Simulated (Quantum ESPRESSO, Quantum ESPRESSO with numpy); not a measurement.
# ZnSe (Stilleite): electron conductivity mass against V/V0, fitted and tested on a withheld row

System: ZnSe (Stilleite), 1 Zn and 1 Se in the cell, space group F-43m. Cell as run: a = 3.980, b = 3.980, c = 3.980 Å, angles 60.0, 60.0, 60.0°, 2 atoms. From the study “ZnSe (Stilleite): band edges against volume”.

Method: DFT PBEsol, scalar-relativistic, plane waves, GBRV ultrasoft pseudopotentials (Quantum ESPRESSO 7.5). Settings shared by all rows: cutoff 45 Ry, 6×6×6 k-mesh. A parabola through the 5 volumes nearest rest with the conduction minimum at Γ gives dE_g/dlnV = -3.97 eV at V/V0 = 1, and the pressures give a bulk modulus of 66 GPa there, so the gap moves by 60 meV/GPa. Semilocal functionals usually give gaps that are too small, and light masses that are too light along with them. Spin–orbit coupling is left out, which can shift and split bands of the heavier elements.

Symmetry fixes shape and sites; hole masses are thermal values and scatter by a few per cent.

Results; the value marked ? is withheld:

| V/V0 | electron conductivity mass (m_e) |
| --- | --- |
| 0.88 | 0.1150 |
| 0.91 | 0.1090 |
| 0.94 | 0.1030 |
| 0.96 | 0.0989 |
| 0.98 | 0.0951 |
| 1 | 0.0912 |
| 1.02 | 0.0874 |
| 1.04 | 0.0835 |
| 1.06 | ? |

Choose a law, fit it, and give the withheld electron conductivity mass (V/V0 = 1.06).

**Law.** The mass of a Γ valley follows the gap, which moves smoothly with u = ln(V/V0), so a parabola in u serves. In symbols, m* = c0 + c1 u + c2 u², with electron conductivity mass in m_e.

**Fit.** Least squares on 8 rows gives c0 = 0.0912, c1 = -0.193465 and c2 = -0.055518.

| V/V0 | computed | fit | computed − fit |
| --- | --- | --- | --- |
| 0.88 | 0.1150 | 0.11502 | -0.00002 |
| 0.91 | 0.1090 | 0.10895 | 0.00005 |
| 0.94 | 0.1030 | 0.10296 | 0.00004 |
| 0.96 | 0.0989 | 0.09901 | -0.00011 |
| 0.98 | 0.0951 | 0.09509 | 0.00001 |
| 1 | 0.0912 | 0.09120 | 0.00000 |
| 1.02 | 0.0874 | 0.08735 | 0.00005 |
| 1.04 | 0.0835 | 0.08353 | -0.00003 |

At V0 the mass is 0.0912 mₑ and changes by -2.1 % for each per cent of volume.

**Prediction.** At V/V0 = 1.06 the law predicts 0.07974 m_e. The computed value is 0.0797 m_e, within one unit of its last digit of the prediction. The row lies beyond the fitted rows, so this is an extrapolation. The miss is of the size of the rounding of the printed values.

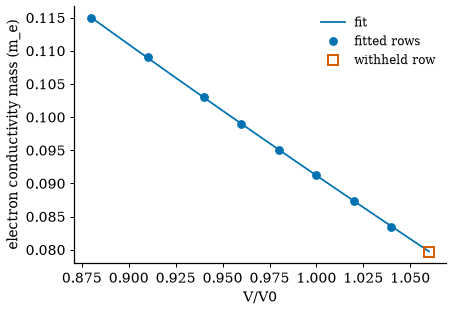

The rows, the fitted law and the withheld row.

Wall times in the study that this comes from, which may hold more runs than are used here (Quantum ESPRESSO's pw.x, PBEsol, ZnSe, 2 atoms, cutoff 45 Ry), all on 3 MPI ranks of Intel Xeon at 2.80GHz (Skylake/Cascade Lake), shared host:

| run | k-mesh | dense mesh | runs | wall time |
| --- | --- | --- | --- | --- |
| SCF | 6×6×6 | – | 11 | 6.2 to 13 s each |
| cell relaxation | 6×6×6 | – | 1 | 48 s |
| states at fixed density | 14×14×14 | 14×14×14 | 6 | 15 to 31 s each |
| bands at fixed density | – | – | 18 | 7.7 to 25 s each |
| states at fixed density | 16×16×16 | 16×16×16 | 3 | 20 to 21 s each |

Each time is that of one step. Some steps read the files of earlier runs, which need not all be listed here.

[Hosts, paths, dates, database ids (printed as entryN), source tags and the programs' standing remarks are cut or masked in the printed files.]
